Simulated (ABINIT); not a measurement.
**Run report: Ga3Sb, positron calculation (part 1 of 2)**

Ga3Sb (R-3m, 4 atoms in the cell), computed with Kohn-Sham DFT of a periodic cell, PBEsol, JTH PAW PBE v2.0, no spin polarisation (ABINIT 10.8.3).

The structure was made by swapping elements on the sites of another compound; it need not be a known phase. The geometry was changed: volume scaled by 0.96.

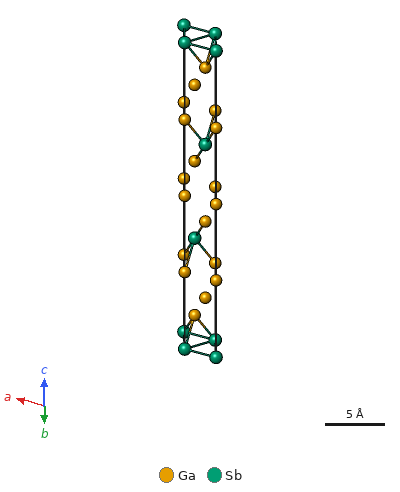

*The input geometry (ball-and-stick view of the cell 3 times as large as that of the calculation, set on its symmetry axes, seen at an oblique angle). An atom can appear more than once, as a periodic image.*

The input
```
ndtset 2

pp_dirpath "./"
pseudos "Ga.GGA_PBE-JTH.xml, Sb.GGA_PBE-JTH.xml"

acell 19.2347622039 19.2347622039 19.2347622033
rprim
     0.1501364310     0.0866813094     0.9848580622
    -0.1501364310     0.0866813094     0.9848580622
     0.0000000000    -0.1733626178     0.9848580622
ntypat 2
znucl 31 51
natom 4
typat 1 1 1 2
chkprim 0
chksymtnons 0
tolsym 1.0e-6
xred
   0.7487760200   0.7487760200   0.7487760200
            1/2            1/2            1/2
   0.2512239800   0.2512239800   0.2512239800
            0.0            0.0            0.0

ecut 17.0
pawecutdg 34.0

ixc -116133

nstep 80

iomode 3
prteig 0
prtebands 0
prtwf 0

kptopt1 1
ngkpt1 7 7 7
nshiftk1 1
shiftk1 0.0 0.0 0.0
nband1 33
occopt1 7
tsmear1 0.00734986
tolvrs1 1.0e-10
prtden1 1

positron2 1
ixcpositron2 31
getden2 1
kptopt2 0
nkpt2 1
kpt2 0.0 0.0 0.0
nband2 1
occopt2 2
occ2 1.0
posocc2 1.0
toldfe2 1.0e-7
nline2 10
nnsclo2 2
optforces2 0
optstress2 0
prtden2 0
```

Run on 1 thread of Intel Xeon @ 2.90GHz (Ice Lake), 176 GiB of memory available, shared host.

Run as:
```bash
abinit run.abi > log 2>&1
```

The program's output
```
.Version 10.8.3 of ABINIT
 DATASET    1 : space group R-3 m (#166); Bravais hR (rhombohedral)
================================================================================
 Values of the parameters that define the memory need for DATASET  1.
     intxc =       0    ionmov =       0      iscf =      17    lmnmax =      18
     lnmax =       6     mgfft =      72  mpssoang =       3    mqgrid =    3001
     natom =       4  nloc_mem =       2    nspden =       1   nspinor =       1
    nsppol =       1      nsym =      12    n1xccc =       1    ntypat =       2
    occopt =       7   xclevel =       2
       mpw =        1868          nfft =      373248          nkpt =          44
 PAW method is used; the additional fine FFT grid is defined by:
   mgfftf=       108    nfftf =   1259712
================================================================================
================================================================================

 DATASET    2 : space group R-3 m (#166); Bravais hR (rhombohedral)
================================================================================
 Values of the parameters that define the memory need for DATASET  2.
     intxc =       0    ionmov =       0      iscf =      17    lmnmax =      18
     lnmax =       6     mgfft =      72  mpssoang =       3    mqgrid =    3001
     natom =       4  nloc_mem =       2    nspden =       1   nspinor =       1
    nsppol =       1      nsym =      12    n1xccc =       1    ntypat =       2
    occopt =       2   xclevel =       2
       mpw =         927          nfft =      373248          nkpt =           1
 PAW method is used; the additional fine FFT grid is defined by:
   mgfftf=       108    nfftf =   1259712
================================================================================
================================================================================

--------------------------------------------------------------------------------
------------- Echo of variables that govern the present computation ------------
--------------------------------------------------------------------------------
 -outvars: echo values of preprocessed input variables --------
            acell      1.9234762204E+01  1.9234762204E+01  1.9234762203E+01 Bohr
              amu      6.97230000E+01  1.21753000E+02
          chkprim           0
      chksymtnons           0
             ecut      1.70000000E+01 Hartree
           getden1          0
           getden2          1
              ixc     -116133
      ixcpositron1          1
      ixcpositron2         31
           jdtset        1    2
           kptopt1          1
           kptopt2          0
         kptrlatt        7    0    0      0    7    0      0    0    7
          kptrlen1     4.04297398E+01
          kptrlen2     3.00000000E+01
            natom           4
            nband1         33
            nband2          1
           ndtset           2
            ngfft          72      72      72
          ngfftdg         108     108     108
             nkpt1         44
             nkpt2          1
            nline1          4
            nline2         10
           nnsclo1          0
           nnsclo2          2
            nstep          80
             nsym          12
           ntypat           2
           occopt1          7
           occopt2          2
        optforces1          2
        optforces2          0
        optstress1          1
        optstress2          0
        pawecutdg      3.40000000E+01 Hartree
         positron1          0
         positron2          1
           prtden1          1
           prtden2          0
        prtebands           0
           prteig           0
            prtwf           0
            rprim      1.5013643100E-01  8.6681309400E-02  9.8485806220E-01
                      -1.5013643100E-01  8.6681309400E-02  9.8485806220E-01
                       0.0000000000E+00 -1.7336261780E-01  9.8485806220E-01
           shiftk1     0.00000000E+00  0.00000000E+00  0.00000000E+00
           shiftk2     5.00000000E-01  5.00000000E-01  5.00000000E-01
          spgroup         166
           toldfe1     0.00000000E+00 Hartree
           toldfe2     1.00000000E-07 Hartree
           tolsym      1.00000000E-06
           tolvrs1     1.00000000E-10
           tolvrs2     0.00000000E+00
           tsmear1     7.34986000E-03 Hartree
           tsmear2     1.00000000E-02 Hartree
            typat      1  1  1  2
           useylm           1
           xangst     -1.4361003111E-17  7.6627053650E-09  2.2518257488E+01
                       5.2160934069E-17  5.1168208433E-09  1.5036711170E+01
                       9.9191942471E-17  2.5709362435E-09  7.5551648526E+00
                       0.0000000000E+00  0.0000000000E+00  0.0000000000E+00
            xcart     -2.7138362774E-17  1.4480414523E-08  4.2553339485E+01
                       9.8569879861E-17  9.6693900293E-09  2.8415265946E+01
                       1.8744560517E-16  4.8583653873E-09  1.4277192408E+01
                       0.0000000000E+00  0.0000000000E+00  0.0000000000E+00
             xred      7.4877602000E-01  7.4877602000E-01  7.4877602000E-01
                       5.0000000000E-01  5.0000000000E-01  5.0000000000E-01
                       2.5122398000E-01  2.5122398000E-01  2.5122398000E-01
                       0.0000000000E+00  0.0000000000E+00  0.0000000000E+00
            znucl       31.00000   51.00000

================================================================================

 chkinp: Checking input parameters for consistency, jdtset=   1.

 chkinp: Checking input parameters for consistency, jdtset=   2.

================================================================================
== DATASET  1 ==================================================================

--- !DatasetInfo
iteration_state: {dtset: 1, }
dimensions: {natom: 4, nkpt: 44, mband: 33, nsppol: 1, nspinor: 1, nspden: 1, mpw: 1868, }
cutoff_energies: {ecut:  17.0, pawecutdg:  34.0, }
electrons: {nelect:   5.40000000E+01, charge:   0.00000000E+00, occopt:   7.00000000E+00, tsmear:   7.34986000E-03, }
meta: {optdriver: 0, ionmov: 0, optcell: 0, iscf: 17, paral_kgb: 0, }
...

 Real(R)+Recip(G) space primitive vectors, cartesian coordinates (Bohr,Bohr^-1):
 R(1)=  2.8878385  1.6672944 18.9435106  G(1)=  0.1731399  0.0999624  0.0175962
 R(2)= -2.8878385  1.6672944 18.9435106  G(2)= -0.1731399  0.0999624  0.0175962
 R(3)=  0.0000000 -3.3345887 18.9435106  G(3)=  0.0000000 -0.1999247  0.0175962
 Unit cell volume ucvol=  5.4726404E+02 bohr^3
 Angles (23,13,12)=  1.72696661E+01  1.72696661E+01  1.72696660E+01 degrees

 Coarse grid specifications (used for wave-functions):

 getcut: wavevector=  0.0000  0.0000  0.0000  ngfft=  72  72  72
         ecut(hartree)=     17.000   => boxcut(ratio)=   2.01845

 Fine grid specifications (used for densities):

 getcut: wavevector=  0.0000  0.0000  0.0000  ngfft= 108 108 108
         ecut(hartree)=     34.000   => boxcut(ratio)=   2.14016

--- Pseudopotential description ------------------------------------------------
- pspini: atom type   1  psp file is ./Ga.GGA_PBE-JTH.xml
 Pseudopotential format is: paw10
 basis_size (lnmax)=  6 (lmn_size= 18), orbitals=   0   0   1   1   2   2
 Spheres core radius: rc_sph= 2.10359248
 Shapefunction is BESSEL type: shapef(r,l)=aa(1,l)*jl(q(1,l)*r)+aa(2,l)*jl(q(2,l)*r)
 Radius for shape functions =  1.80829011
 Compensation charge density is not taken into account in XC energy/potential

- pspini: atom type   2  psp file is ./Sb.GGA_PBE-JTH.xml
 Pseudopotential format is: paw10
 basis_size (lnmax)=  6 (lmn_size= 18), orbitals=   0   0   1   1   2   2
 Spheres core radius: rc_sph= 2.40089151
 Shapefunction is BESSEL type: shapef(r,l)=aa(1,l)*jl(q(1,l)*r)+aa(2,l)*jl(q(2,l)*r)
 Radius for shape functions =  2.00542650
 Compensation charge density is not taken into account in XC energy/potential

   5.20767512E+03                                ecore*ucvol(ha*bohr**3)
--------------------------------------------------------------------------------

================================================================================

--- !BeginCycle
iteration_state: {dtset: 1, }
solver: {iscf: 17, nstep: 80, nline: 4, wfoptalg: 10, }
tolerances: {tolvrs: 1.00E-10, }
...

     iter   Etot(hartree)      deltaE(h)  residm     nres2
 ETOT  1  -318.61509946494    -3.186E+02 7.643E-01 1.811E+01
 ETOT  2  -319.76982480043    -1.155E+00 3.024E-02 3.805E+00
 ETOT  3  -319.76641117135     3.414E-03 6.287E-03 3.939E-01
 ETOT  4  -319.76656338288    -1.522E-04 1.743E-03 1.055E-01
 ETOT  5  -319.76654350724     1.988E-05 2.478E-03 8.679E-03
 ETOT  6  -319.76655670785    -1.320E-05 1.330E-03 2.199E-03
 ETOT  7  -319.76656018413    -3.476E-06 2.392E-03 6.244E-04
 ETOT  8  -319.76656034875    -1.646E-07 9.397E-04 2.113E-05
 ETOT  9  -319.76656054363    -1.949E-07 6.359E-04 2.914E-05
 ETOT 10  -319.76656057780    -3.418E-08 1.287E-04 1.099E-06
 ETOT 11  -319.76656058502    -7.222E-09 3.265E-04 2.157E-07
 ETOT 12  -319.76656058502     6.878E-12 1.172E-04 6.301E-08
 ETOT 13  -319.76656058500     1.370E-11 3.044E-04 1.370E-08
 ETOT 14  -319.76656058501    -3.695E-12 9.013E-05 2.370E-09
 ETOT 15  -319.76656058501    -2.899E-12 2.047E-04 3.438E-09
 ETOT 16  -319.76656058500     8.413E-12 6.687E-05 1.494E-09
 ETOT 17  -319.76656058501    -1.251E-11 1.653E-04 2.325E-11

 At SCF step   17       nres2   =  2.32E-11 < tolvrs=  1.00E-10 =>converged.

 Cartesian components of stress tensor (hartree/bohr^3)
  sigma(1 1)= -1.38242498E-04  sigma(3 2)= -7.92441556E-12
  sigma(2 2)= -1.38242582E-04  sigma(3 1)=  0.00000000E+00
  sigma(3 3)=  2.60108312E-06  sigma(2 1)=  0.00000000E+00

--- !ResultsGS
iteration_state: {dtset: 1, }
comment   : Summary of ground state results
lattice_vectors:
- [  2.8878385,   1.6672944,  18.9435106, ]
- [ -2.8878385,   1.6672944,  18.9435106, ]
- [  0.0000000,  -3.3345887,  18.9435106, ]
lattice_lengths: [  19.23476,   19.23476,   19.23476, ]
lattice_angles: [ 17.270,  17.270,  17.270, ] # degrees, (23, 13, 12)
lattice_volume:   5.4726404E+02
convergence: {deltae: -1.251E-11, res2:  2.325E-11, residm:  1.653E-04, diffor: null, }
etotal    :  -3.19766561E+02
entropy   :   0.00000000E+00
fermie    :   2.41630852E-01
cartesian_stress_tensor: # hartree/bohr^3
- [ -1.38242498E-04,   0.00000000E+00,   0.00000000E+00, ]
- [  0.00000000E+00,  -1.38242582E-04,  -7.92441556E-12, ]
- [  0.00000000E+00,  -7.92441556E-12,   2.60108312E-06, ]
pressure_GPa:   2.6860E+00
xred      :
- [  7.4878E-01,   7.4878E-01,   7.4878E-01, Ga]
- [  5.0000E-01,   5.0000E-01,   5.0000E-01, Ga]
- [  2.5122E-01,   2.5122E-01,   2.5122E-01, Ga]
- [  0.0000E+00,   0.0000E+00,   0.0000E+00, Sb]
cartesian_forces: # hartree/bohr
- [ -1.42559718E-17,  -1.51075567E-12,   1.27879368E-02, ]
- [  5.33324266E-19,  -1.73472348E-18,  -4.33680869E-19, ]
- [  1.31893233E-17,   1.51075914E-12,  -1.27879368E-02, ]
- [  5.33324266E-19,  -1.73472348E-18,  -4.33680869E-19, ]
force_length_stats: {min:   1.86595268E-18, max:   1.27879368E-02, mean:   6.39396841E-03, }
...

 Integrated electronic density in atomic spheres:
 ------------------------------------------------
 Atom  Sphere_radius  Integrated_density
    1        2.10359         10.98347919
    2        2.10359         10.95039903
    3        2.10359         10.98347919
    4        2.40089         12.50513403

================================================================================

 ----iterations are completed or convergence reached----

 Mean square residual over all n,k,spin=   21.114E-08; max=  16.530E-05
 reduced coordinates (array xred) for    4 atoms
       0.748776020000      0.748776020000      0.748776020000
       0.500000000000      0.500000000000      0.500000000000
       0.251223980000      0.251223980000      0.251223980000
       0.000000000000      0.000000000000      0.000000000000
 rms dE/dt=  1.7130E-01; max dE/dt=  2.4225E-01; dE/dt below (all hartree)
    1      -0.242248417044     -0.242248417044     -0.242248417044
    2       0.000000000000      0.000000000000      0.000000000000
    3       0.242248417044      0.242248417044      0.242248417044
    4       0.000000000000      0.000000000000      0.000000000000

 cartesian coordinates (angstrom) at end:
    1     -0.00000000000000     0.00000000766271    22.51825748795404
    2      0.00000000000000     0.00000000511682    15.03671117028698
    3      0.00000000000000     0.00000000257094     7.55516485261990
    4      0.00000000000000     0.00000000000000     0.00000000000000
```

Time and hardware: the ABINIT run behind this (4 atoms in its input) took 19 min of wall time on one thread of Intel Xeon Platinum 8375C (Ice Lake). The machine was shared with other jobs, which can slow a run.
